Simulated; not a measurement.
# How far exchange reaches in RbMnF₃

RbMnF₃ in the cubic space group Pm3̄m, with a = 4.232 Å. The couplings belong to the antiferromagnetic state, calculated with the PBE+U functional (a plane-wave cutoff of 420 eV and 3 × 6 × 6 k-points for the magnetic cell of 10 atoms), with U = 4 eV on Mn d; the moments are 4.22 μB on Mn, counted near the atoms alone. They come from small turns of the moments, whose directions were held while everything else could respond. Energies follow E = −Σ J(ij) e(i)·e(j) over all i ≠ j (each pair enters twice) with unit vectors e; J > 0 favours parallel moments.

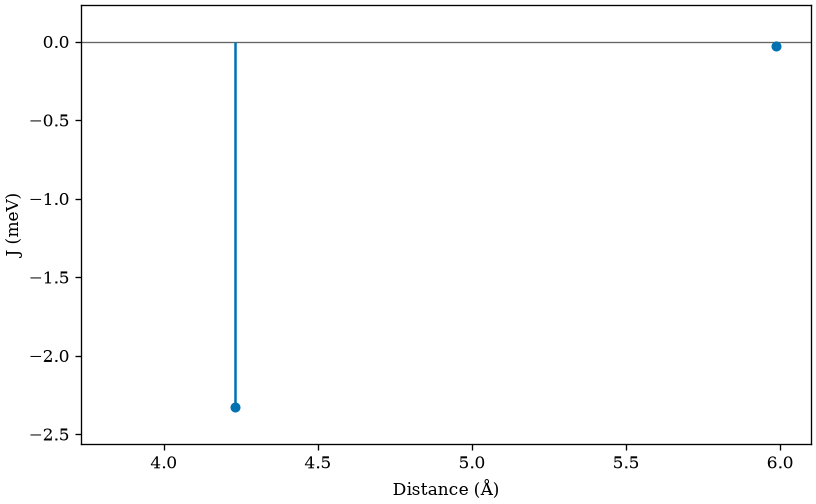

Pairs Mn–Mn at 4.23 Å (6 neighbours) have the strongest coupling: −2.33 meV, which favours antiparallel moments. No pair farther apart than 4.23 Å has more than a tenth of the largest coupling. As a check, the couplings were set against total energies of other collinear orders: the costliest of the three lies 27.5 meV a magnetic atom above this state in self-consistent runs, and 27.9 meV by the couplings. The measured Néel temperature is about 83.5 K (arXiv:2110.13026). The cell is a computed one from the Materials Project, not a measured one.

Measured cost of the runs behind these results (PBE+U, spin-polarised, RbMnF3, cutoff 420 eV), all on 4 threads of Arm Neoverse V1, shared host:

| run | atoms | k-mesh | wall time |
| --- | --- | --- | --- |
| SCF | 5 | 6×6×6 | 3.2 s |
| SCF | 10 | 6×6×3 | 7 s |
| SCF | 10 | 6×3×6 | 9.4 s |
| SCF, exchange couplings and bands, from a saved state | 10 | 3×6×6 | 7.2 min |

Each time is that of one step. Some steps read the files of earlier runs, which need not all be listed here.
